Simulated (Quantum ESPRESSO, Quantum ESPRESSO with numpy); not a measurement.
# Carriers in CdSe, part 5 of 5

Wanted: the gap, valleys, effective masses and constant-relaxation-time transport of CdSe.

Quantum ESPRESSO 7.5; DFT LDA, scalar-relativistic, plane waves, GBRV ultrasoft pseudopotentials.

So far, gap on the ground-state mesh (eV): step 2 (a first look on a coarse mesh) 0.242; step 3 (relaxation) 0.365. The relaxed cell has a = 6.015 Å (conventional setting).

### Step 7. Curvature at the band edges

The curvature is taken from levels at small steps around each extremum, in 13 directions and at two step lengths.

Contents of bands.in:

```
&CONTROL
  verbosity = 'high'
  calculation = 'bands'
  prefix      = 'x'
  outdir      = './tmp'
  pseudo_dir  = './pseudo'
/
&SYSTEM
  nbnd = 17
  ibrav       = 0
  nat         = 2
  ntyp        = 2
  ecutwfc     = 40.0
  ecutrho     = 240.0
  occupations = 'smearing'
  smearing    = 'gaussian'
  degauss     = 0.002
/
&ELECTRONS
  diago_full_acc = .true.
  diago_thr_init = 1.0d-9
  conv_thr         = 1.0d-12
  mixing_beta      = 0.7
  electron_maxstep = 100
/
ATOMIC_SPECIES
 Cd    112.4140  Cd.upf
 Se     78.9710  Se.upf
CELL_PARAMETERS angstrom
     0.000000000    3.007511480    3.007511480
     3.007511480    0.000000000    3.007511480
     3.007511480    3.007511480    0.000000000
ATOMIC_POSITIONS crystal
 Cd     0.000000000   0.000000000   0.000000000
 Se     0.750000000   0.750000000   0.750000000
K_POINTS crystal
 106
   0.000000000  0.000000000  0.000000000 1
   0.000000000  0.003829283  0.003829283 1
   0.003829283  0.000000000  0.003829283 1
   0.003829283  0.003829283  0.000000000 1
   0.002707712  0.002707712  0.005415423 1
  -0.002707712  0.002707712  0.000000000 1
   0.002707712  0.005415423  0.002707712 1
  -0.002707712  0.000000000  0.002707712 1
      [... 98 more points cut here ...]
```

Command:

```bash
OMP_NUM_THREADS=1 mpirun -n 4 pw.x -nk 4 -in bands.in > bands.out
```

Log:

```text
[banner, memory and clock lines left out]
Program PWSCF v.7.5

     Atomic positions and unit cell read from directory:
     ./tmp/x.save/

     Message from routine setup:
     using ibrav=0 with symmetry is DISCOURAGED, use correct ibrav instead

     G-vector sticks info

     bravais-lattice index     =            0
     lattice parameter (alat)  =       8.0375  a.u.
     unit-cell volume          =     367.1542 (a.u.)^3
     number of atoms/cell      =            2
     number of atomic types    =            2
     number of electrons       =        18.00
     number of Kohn-Sham states=           17
     kinetic-energy cutoff     =      40.0000  Ry
     charge density cutoff     =     240.0000  Ry
     Exchange-correlation= SLA  PZ   NOGX NOGC
                           (   1   1   0   0   0   0   0)

     celldm(1)=   8.037503  celldm(2)=   0.000000  celldm(3)=   0.000000
     celldm(4)=   0.000000  celldm(5)=   0.000000  celldm(6)=   0.000000

     crystal axes: (cart. coord. in units of alat)
               a(1) = (   0.000000   0.707107   0.707107 )
               a(2) = (   0.707107   0.000000   0.707107 )
               a(3) = (   0.707107   0.707107   0.000000 )

     reciprocal axes: (cart. coord. in units 2 pi/alat)
               b(1) = ( -0.707107  0.707107  0.707107 )
               b(2) = (  0.707107 -0.707107  0.707107 )
               b(3) = (  0.707107  0.707107 -0.707107 )

     PseudoPot. # 1 for Cd read from file:
     ./pseudo/Cd.upf
     Pseudo is Ultrasoft + core correction, Zval = 12.0
     Using radial grid of  889 points,  6 beta functions with:
                l(1) =   0
                l(2) =   0
                l(3) =   1
                l(4) =   1
                l(5) =   2
                l(6) =   2
     Q(r) pseudized with  6 coefficients,  rinner =    1.000   1.000   1.000
                                                       1.000   1.000

     PseudoPot. # 2 for Se read from file:
     ./pseudo/Se.upf
     Pseudo is Ultrasoft + core correction, Zval =  6.0
     Using radial grid of  877 points,  6 beta functions with:
                l(1) =   0
                l(2) =   0
                l(3) =   1
                l(4) =   1
                l(5) =   2
                l(6) =   2
     Q(r) pseudized with  8 coefficients,  rinner =    1.300   1.300   1.300
                                                       1.300   1.300

     atomic species   valence    mass     pseudopotential
     Cd               12.00   112.41400     Cd( 1.00)
     Se                6.00    78.97100     Se( 1.00)

     24 Sym. Ops. (no inversion) found

   Cartesian axes

     site n.     atom                  positions (alat units)
         1        Cd     tau(   1) = (   0.0000000   0.0000000   0.0000000  )
         2        Se     tau(   2) = (   1.0606602   1.0606602   1.0606602  )

   Crystallographic axes

     site n.     atom                  positions (cryst. coord.)
         1        Cd     tau(   1) = (  0.0000000  0.0000000  0.0000000  )
         2        Se     tau(   2) = (  0.7500000  0.7500000  0.7500000  )

     number of k points=   106  Gaussian smearing, width (Ry)=  0.0020
                       cart. coord. in units 2pi/alat
        k(    1) = (   0.0000000   0.0000000   0.0000000), wk =   0.0188679
        k(    2) = (   0.0054154  -0.0000000   0.0000000), wk =   0.0188679
        k(    3) = (  -0.0000000   0.0054154   0.0000000), wk =   0.0188679
        k(    4) = (   0.0000000  -0.0000000   0.0054154), wk =   0.0188679
        k(    5) = (   0.0038293   0.0038293   0.0000000), wk =   0.0188679
        k(    6) = (   0.0038293  -0.0038293   0.0000000), wk =   0.0188679
        [...]

                       cryst. coord.
        k(    1) = (   0.0000000   0.0000000   0.0000000), wk =   0.0188679
        k(    2) = (  -0.0000000   0.0038293   0.0038293), wk =   0.0188679
        k(    3) = (   0.0038293  -0.0000000   0.0038293), wk =   0.0188679
        k(    4) = (   0.0038293   0.0038293  -0.0000000), wk =   0.0188679
        k(    5) = (   0.0027077   0.0027077   0.0054154), wk =   0.0188679
        k(    6) = (  -0.0027077   0.0027077   0.0000000), wk =   0.0188679
        [...]

     Dense  grid:    23049 G-vectors     FFT dimensions: (  40,  40,  40)

     Smooth grid:    12507 G-vectors     FFT dimensions: (  36,  36,  36)

     Dynamical RAM for                 wfc:       0.41 MB

     Dynamical RAM for     wfc (w. buffer):       0.41 MB

     Dynamical RAM for           str. fact:       0.70 MB

     Dynamical RAM for           local pot:       0.00 MB

     Dynamical RAM for          nlocal pot:       0.86 MB

     Dynamical RAM for                qrad:       2.49 MB

     Dynamical RAM for          rho,v,vnew:       2.52 MB

     Dynamical RAM for           G-vectors:       1.41 MB

     Dynamical RAM for          h,s,v(r/c):       0.05 MB

     Dynamical RAM for          <psi|beta>:       0.01 MB

     Dynamical RAM for                 psi:       0.81 MB

     Dynamical RAM for                hpsi:       0.81 MB

     Dynamical RAM for                spsi:       0.81 MB

     Dynamical RAM for      wfcinit/wfcrot:       0.82 MB

     Dynamical RAM for           addusdens:      16.71 MB

     Check: negative core charge=   -0.000001

     The potential is recalculated from file :
     ./tmp/x.save/charge-density

     negative rho (up, down):  2.192E-02 0.000E+00
     Starting wfcs are   13 randomized atomic wfcs +    4 random wfcs

     Band Structure Calculation
     Davidson diagonalization with overlap

     Computing kpt #:     1  of    27 on this pool

     Computing kpt #:     2  of    27 on this pool

     Computing kpt #:     3  of    27 on this pool

     Computing kpt #:     4  of    27 on this pool

     Computing kpt #:     5  of    27 on this pool

     Computing kpt #:     6  of    27 on this pool

     Computing kpt #:     7  of    27 on this pool

     Computing kpt #:     8  of    27 on this pool

     Computing kpt #:     9  of    27 on this pool

     Computing kpt #:    10  of    27 on this pool

     Computing kpt #:    11  of    27 on this pool

     Computing kpt #:    12  of    27 on this pool

     Computing kpt #:    13  of    27 on this pool

     Computing kpt #:    14  of    27 on this pool

     Computing kpt #:    15  of    27 on this pool

     Computing kpt #:    16  of    27 on this pool

[...]
Computing kpt #:    20  of    27 on this pool

     Computing kpt #:    21  of    27 on this pool

     Computing kpt #:    22  of    27 on this pool

     Computing kpt #:    23  of    27 on this pool

     Computing kpt #:    24  of    27 on this pool

     Computing kpt #:    25  of    27 on this pool

     Computing kpt #:    26  of    27 on this pool

     Computing kpt #:    27  of    27 on this pool

     ethr =  1.00E-09,  avg # of iterations = 66.9

     End of band structure calculation

          k = 0.0000 0.0000 0.0000 (  1471 PWs)   bands (ev):

    -7.4741  -2.6135  -2.6135  -2.6135  -2.1940  -2.1940   5.4274   5.4274
     5.4274   5.7921  11.1985  11.1985  11.1985  15.0074  16.6798  16.6798
    17.3518

          k = 0.0054-0.0000 0.0000 (  1499 PWs)   bands (ev):

    -7.4740  -2.6136  -2.6136  -2.6135  -2.1942  -2.1940   5.4209   5.4270
     5.4270   5.7987  11.1975  11.1990  11.1990  15.0088  16.6717  16.6799
    17.3523

          k =-0.0000 0.0054 0.0000 (  1499 PWs)   bands (ev):

    -7.4740  -2.6136  -2.6136  -2.6135  -2.1942  -2.1940   5.4209   5.4270
     5.4270   5.7987  11.1975  11.1990  11.1990  15.0088  16.6717  16.6799
    17.3523

          k = 0.0000-0.0000 0.0054 (  1499 PWs)   bands (ev):

    -7.4740  -2.6136  -2.6136  -2.6135  -2.1942  -2.1940   5.4209   5.4270
     5.4270   5.7987  11.1975  11.1990  11.1990  15.0088  16.6717  16.6799
    17.3523

     [... levels at further points cut ...]
          k = 0.0117-0.0117-0.0117 (  1522 PWs)   bands (ev):

    -7.4730  -2.6133  -2.6133  -2.6129  -2.1943  -2.1943   5.3457   5.4247
     5.4247   5.8696  11.1917  11.2028  11.2028  15.0268  16.6280  16.6280
    17.3305

     XML data file, pseudopotentials, collected wavefunctions
```

It took 18 s on 4 MPI ranks of Arm Neoverse V1, shared host; peak memory 0.09 GiB; 70 s of CPU time.

Numbers from this step:

```yaml
gap: 0.3646 eV
least_direct_gap_at_the_extrema: 0.3646 eV
```

Principal masses from central differences at 0.008 and 0.03 1/Å; none where several bands meet, where no mass tensor could be fitted or where the gap at the point is too small for a parabola; 0.04 and 0.08 1/Å away from Γ, extrapolated to zero step, since the plane-wave count jumps with k. Band extrema:

| band | point | k1 | k2 | k3 | valleys in the zone | degeneracy | E - E_VBM (eV) | direct gap there (eV) | m1 (m_e) | m2 (m_e) | m3 (m_e) | DOS mass of one valley (m_e) | conductivity mass (m_e) | non-parabolicity (1/eV) |
| --- | --- | --- | --- | --- | --- | --- | --- | --- | --- | --- | --- | --- | --- | --- |
| conduction | Γ | 0 | 0 | 0 | 1 | 1 | 0.3646 | 0.3646 | 0.0367 | 0.0367 | 0.0367 | 0.0367 | 0.0367 | 2.5 |
| valence | Γ | 0 | 0 | 0 | 1 | 3 | 0 | 0.3646 | - | - | - | - | - | - |

Cartesian directions of the cell. Directional masses, by row:

```
      band  point  branch from the edge  offset from the edge (eV)  m along 100 (m_e)  m along 010 (m_e)  m along 001 (m_e)  m along 110 (m_e)  m along 101 (m_e)  m along 011 (m_e)  m along 111 (m_e)
conduction      Γ                     1                          0             0.0367             0.0367             0.0367             0.0368             0.0368             0.0368             0.0368
   valence      Γ                     1                          0               0.58               0.58               0.58               2.72               2.72               2.72               1.26
   valence      Γ                     2                          0               0.58               0.58               0.58              0.582              0.582              0.582               1.26
   valence      Γ                     3                          0             0.0372             0.0372             0.0372             0.0355             0.0355             0.0355              0.035
```

Band alignment, in eV, zero at the valence-band maximum:

```
              energy (eV)
conduction Γ         0.36
   valence Γ         0.00
   valence Γ         0.00
   valence Γ         0.00
```

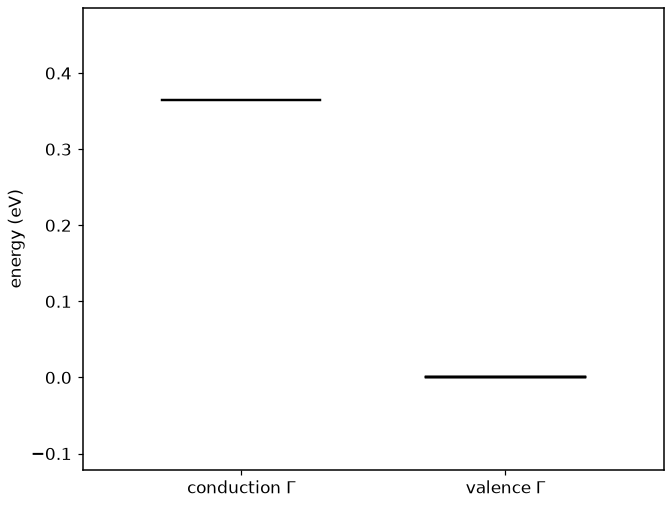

Band alignment.

The refined gap is 0.365 eV, within a few meV of the value on the ground-state mesh. The valence top is threefold here, which spin–orbit coupling would split.

### Step 8. Transport from the interpolated bands

Boltzmann transport with one relaxation time: doping only moves the chemical potential, and τ drops out of the Seebeck and Hall coefficients.

This step: DFT LDA, scalar-relativistic, plane waves, GBRV ultrasoft pseudopotentials (Quantum ESPRESSO with numpy post-processing).

Numbers from this step:

| Item | Value |
| --- | --- |
| hole density-of-states mass at 300 K | 1.79 m_e, all valleys |
| electron density-of-states mass at 300 K | 0.0543 m_e, all valleys; rough where light |
| gap used | 0.3646 eV |

Rigid bands, constant relaxation time; rows that the mesh does not resolve are left out; x, y and z agree. Transport, by row:

| T (K) | doping (cm^-3, + holes) | mu - E_VBM (eV) | S x (uV/K) | sigma/tau x (1/(Ω m s)) | kappa_e/tau x (W/(m K s)) | S² sigma/tau x (W/(m K² s)) | R_H, B along z (cm³/C) | Lorenz number (1e-8 V²/K²) | conductivity mass (m_e) | minority/majority carriers | mean S with tau ~ 1/DOS (uV/K) |
| --- | --- | --- | --- | --- | --- | --- | --- | --- | --- | --- | --- |
| 300 | -3.00e20 | 1.416 | -12.5 | 2.96e19 | 2.16e14 | 4.61e9 | -0.0198 | 2.43 | 0.286 | 3.20e-25 | 2.4 |
| 300 | -1.00e20 | 1.067 | -17.5 | 1.45e19 | 1.07e14 | 4.41e9 | -0.0616 | 2.46 | 0.195 | 7.20e-19 | 3.4 |
| 300 | -3.00e19 | 0.7916 | -24.6 | 6.81e18 | 4.99e13 | 4.12e9 | -0.21 | 2.44 | 0.124 | 1.00e-13 | -0.6 |
| 300 | 1.00e17 | 0.1654 | 752.2 | 4.28e15 | 7.95e10 | 2.42e9 | 70.6 | 6.19 | 0.659 | 0.0014 | -407.1 |
| 300 | 1.00e18 | 0.1058 | 580.7 | 4.21e16 | 2.33e11 | 1.42e10 | 8.49 | 1.84 | 0.67 | 1.40e-5 | 493.4 |
| 300 | 3.00e18 | 0.0771 | 486.4 | 1.26e17 | 6.83e11 | 2.99e10 | 2.83 | 1.8 | 0.669 | 1.60e-6 | 434.1 |
| 300 | 1.00e19 | 0.045 | 383.3 | 4.22e17 | 2.28e12 | 6.20e10 | 0.843 | 1.8 | 0.668 | 1.40e-7 | 336.1 |
| 300 | 3.00e19 | 0.0139 | 290.3 | 1.27e18 | 6.92e12 | 1.07e11 | 0.276 | 1.81 | 0.664 | 1.40e-8 | 246.5 |
| 300 | 1.00e20 | -0.0266 | 191.7 | 4.29e18 | 2.40e13 | 1.58e11 | 0.0794 | 1.87 | 0.657 | 8.50e-10 | 155.3 |
| 300 | 3.00e20 | -0.0803 | 111.8 | 1.28e19 | 7.91e13 | 1.60e11 | 0.0251 | 2.06 | 0.659 | 3.50e-11 | 82.3 |
| 300 | 1.00e21 | -0.1884 | 54.7 | 4.04e19 | 2.80e14 | 1.21e11 | 0.00671 | 2.31 | 0.698 | 1.60e-13 | 33.4 |
| 600 | -3.00e20 | 1.41 | -24.9 | 2.94e19 | 4.26e14 | 1.82e10 | -0.0199 | 2.42 | 0.288 | 8.60e-13 | 4.2 |
| 600 | -1.00e20 | 1.058 | -34.7 | 1.44e19 | 2.10e14 | 1.73e10 | -0.0623 | 2.44 | 0.196 | 2.30e-9 | 5.4 |
| 600 | -3.00e19 | 0.7796 | -49.6 | 6.66e18 | 9.44e13 | 1.64e10 | -0.213 | 2.36 | 0.127 | 1.70e-6 | -3.3 |
| 600 | -1.00e19 | 0.5982 | -81.3 | 3.06e18 | 4.03e13 | 2.02e10 | -0.644 | 2.2 | 0.0922 | 1.70e-4 | -15.3 |
| 600 | -1.00e18 | 0.3866 | -203.3 | 4.48e17 | 7.98e12 | 1.85e10 | -5.72 | 2.97 | - | 0.092 | -165.7 |
| 600 | -1.00e17 | 0.3269 | -214 | 1.89e17 | 1.04e13 | 8.67e9 | -13 | 9.16 | - | 0.76 | -243.6 |
| 600 | 1.00e17 | 0.3123 | -188.7 | 1.55e17 | 1.21e13 | 5.52e9 | -15 | 13.1 | - | 0.77 | -264 |
| 600 | 1.00e18 | 0.262 | 92.5 | 1.03e17 | 1.77e13 | 8.81e8 | -12.7 | 28.7 | - | 0.12 | -338.8 |
| 600 | 3.00e18 | 0.2106 | 421 | 1.49e17 | 1.33e13 | 2.64e10 | -0.769 | 14.9 | 0.577 | 0.016 | -388.8 |
| 600 | 1.00e19 | 0.1484 | 450.6 | 4.26e17 | 8.67e12 | 8.64e10 | 0.633 | 3.39 | 0.663 | 0.0015 | -215.7 |
| 600 | 3.00e19 | 0.0898 | 370.7 | 1.26e18 | 1.49e13 | 1.73e11 | 0.245 | 1.98 | 0.672 | 1.60e-4 | 161 |
| 600 | 1.00e20 | 0.0209 | 270.8 | 4.18e18 | 4.63e13 | 3.06e11 | 0.0738 | 1.85 | 0.675 | 1.30e-5 | 212.2 |
| 600 | 3.00e20 | -0.0544 | 183.3 | 1.24e19 | 1.43e14 | 4.17e11 | 0.0238 | 1.93 | 0.681 | 1.00e-6 | 141.8 |
| 600 | 1.00e21 | -0.1766 | 103.3 | 3.97e19 | 5.07e14 | 4.24e11 | 0.0065 | 2.13 | 0.71 | 2.80e-8 | 68.6 |
| 900 | -1.00e20 | 1.044 | -52 | 1.41e19 | 3.08e14 | 3.83e10 | -0.0635 | 2.42 | 0.199 | 4.90e-6 | 5.9 |
| 900 | -3.00e19 | 0.7596 | -75.8 | 6.40e18 | 1.33e14 | 3.67e10 | -0.219 | 2.31 | 0.132 | 6.30e-4 | -7.8 |
| 900 | -1.00e19 | 0.5743 | -116.1 | 2.88e18 | 6.14e13 | 3.88e10 | -0.647 | 2.37 | 0.0998 | 0.02 | -49 |
| 900 | -3.00e18 | 0.4539 | -148.4 | 1.33e18 | 5.10e13 | 2.93e10 | -1.56 | 4.26 | - | 0.25 | -114.5 |
| 900 | -1.00e18 | 0.4117 | -141.1 | 9.70e17 | 6.04e13 | 1.93e10 | -2.12 | 6.92 | - | 0.63 | -145.4 |
| 900 | -1.00e17 | 0.3933 | -127.4 | 8.48e17 | 6.71e13 | 1.38e10 | -2.36 | 8.8 | - | 0.96 | -160 |
| 900 | 1.00e17 | 0.3893 | -123.2 | 8.24e17 | 6.88e13 | 1.25e10 | -2.41 | 9.27 | - | 0.96 | -163.1 |
| 900 | 1.00e18 | 0.3722 | -99.3 | 7.34e17 | 7.64e13 | 7.23e9 | -2.57 | 11.6 | - | 0.64 | -177.3 |
| 900 | 3.00e18 | 0.3395 | -20.6 | 6.16e17 | 9.16e13 | 2.63e8 | -2.58 | 16.5 | - | 0.3 | -205.8 |
| 900 | 1.00e19 | 0.2687 | 246.5 | 6.29e17 | 9.70e13 | 3.82e10 | -0.895 | 17.1 | - | 0.053 | -264.6 |
| 900 | 3.00e19 | 0.1856 | 376.8 | 1.30e18 | 6.46e13 | 1.84e11 | 0.102 | 5.53 | 0.655 | 0.0067 | -270.9 |
| 900 | 1.00e20 | 0.0874 | 317.7 | 4.07e18 | 8.09e13 | 4.11e11 | 0.0654 | 2.21 | 0.693 | 5.80e-4 | 7.7 |
| 900 | 3.00e20 | -0.0126 | 231.5 | 1.20e19 | 2.10e14 | 6.45e11 | 0.0224 | 1.94 | 0.703 | 5.30e-5 | 152.2 |
| 900 | 1.00e21 | -0.1554 | 143.2 | 3.88e19 | 7.14e14 | 7.96e11 | 0.00625 | 2.05 | 0.727 | 2.50e-6 | 97.8 |

Mean of the diagonal. Table of Seebeck coefficient by p-type doping:

```csv
p-type doping (cm^-3),300 K (μV/K),600 K (μV/K),900 K (μV/K)
1.0e17,752,-189,-123
1.0e18,581,92.5,-99.3
3.0e18,486,421,-20.6
1.0e19,383,451,246
3.0e19,290,371,377
1.0e20,192,271,318
3.0e20,112,183,232
1.0e21,54.7,103,143
```

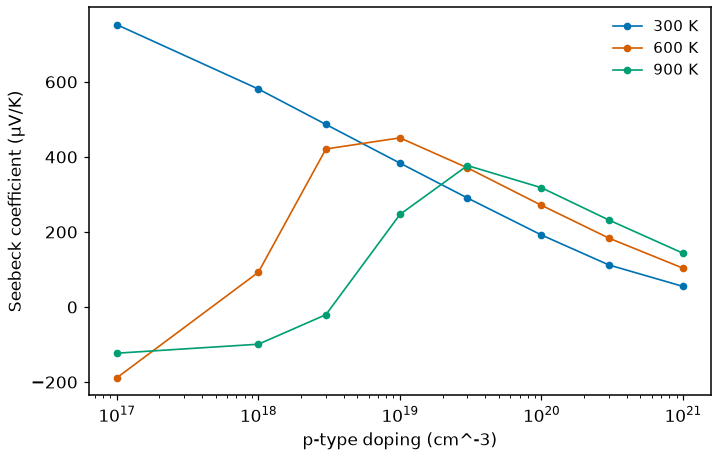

Seebeck coefficient, plotted against p-type doping.

Table of density of states by energy, zero at the valence-band maximum; read off at these points:

```csv
energy (eV),density of states (states/eV/cell)
-1.44,2.08
-1.40,1.94
-1.20,1.93
-1.00,1.95
-0.80,1.65
-0.60,1.04
-0.40,0.722
-0.20,0.452
0.00,0.025
0.20,0
0.40,0.001
0.60,0.00700
0.80,0.005
1.00,0.009
1.20,0.0170
1.40,0.0310
1.60,0.056
1.80,0.087
```

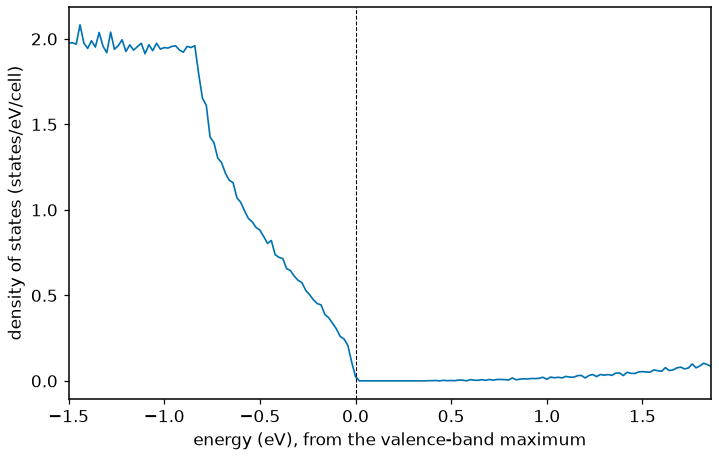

Density of states, plotted against energy.

The hot, lightly doped rows show conduction by both carriers. Its onset is set by the gap, which a semilocal level does not get right.

Settings: bands on 20×20×20 points, 1607 star functions (5 a point), sums on 120×120×120; no shift of the gap.

The thermal density-of-states mass of electrons, 0.054 mₑ, differs from 0.037 mₑ from the curvature and the valley count: the sum on the mesh is rough for so light a band.

### Step 9. Summary of results

| Item | Value |
| --- | --- |
| gap | 0.365 eV, direct |
| valence-band maximum | Γ |
| conduction-band minimum | Γ |
| electron masses (mₑ) | 0.0367, 0.0367, 0.0367 |
| hole masses along [100], from the top branch down (mₑ) | 0.58, 0.58, 0.0372 |
| hole masses along [111], from the top branch down (mₑ) | 1.26, 1.26, 0.035 |
| Seebeck coefficient at 300 K, p-type 1e19 cm⁻³ (x, y, z) | 383, 383, 383 µV/K |

**Reading.** CdSe has a direct gap of 0.36 eV at this level, from Γ to Γ, with conductivity masses of 0.037 mₑ (from the curvature) for electrons and 0.67 mₑ (thermal average) for holes. The conduction valley is nearly isotropic. It turns non-parabolic quickly (2.5 per eV), so the mass rises with filling. The valence top is 3-fold degenerate, so holes have several branches whose masses depend on direction. Spin–orbit coupling, left out here, would split a branch off, which lowers the hole density of states and the p-type Seebeck coefficient. At 1e20 cm⁻³ and 300 K the power factor over τ is larger for holes, by a factor of 36; equal relaxation times are assumed, which favours heavy bands. At low doping and high temperature, carriers excited across this gap cut the Seebeck coefficient and raise the Lorenz number. In a two-band k·p picture mₑ/m* = 1 + E_P/E_g, which gives a Kane energy of 10 eV: the mass scales with the gap, so a level that opens the gap makes the electrons heavier. Semilocal functionals usually give gaps that are too small, and light masses that are too light along with them. Spin–orbit coupling is left out, which can shift and split bands of the heavier elements.

[Launcher and loader lines and one remark on files are left out of these logs.]

[Logs are printed without paths, hosts, clocks, repeated set-up lines and the standing remarks that a program may print on its own settings, such as how far it seeks lower states.]

[Hosts, paths, dates, database ids (printed as entryN), source tags and the programs' standing remarks are cut or masked in the printed files.]
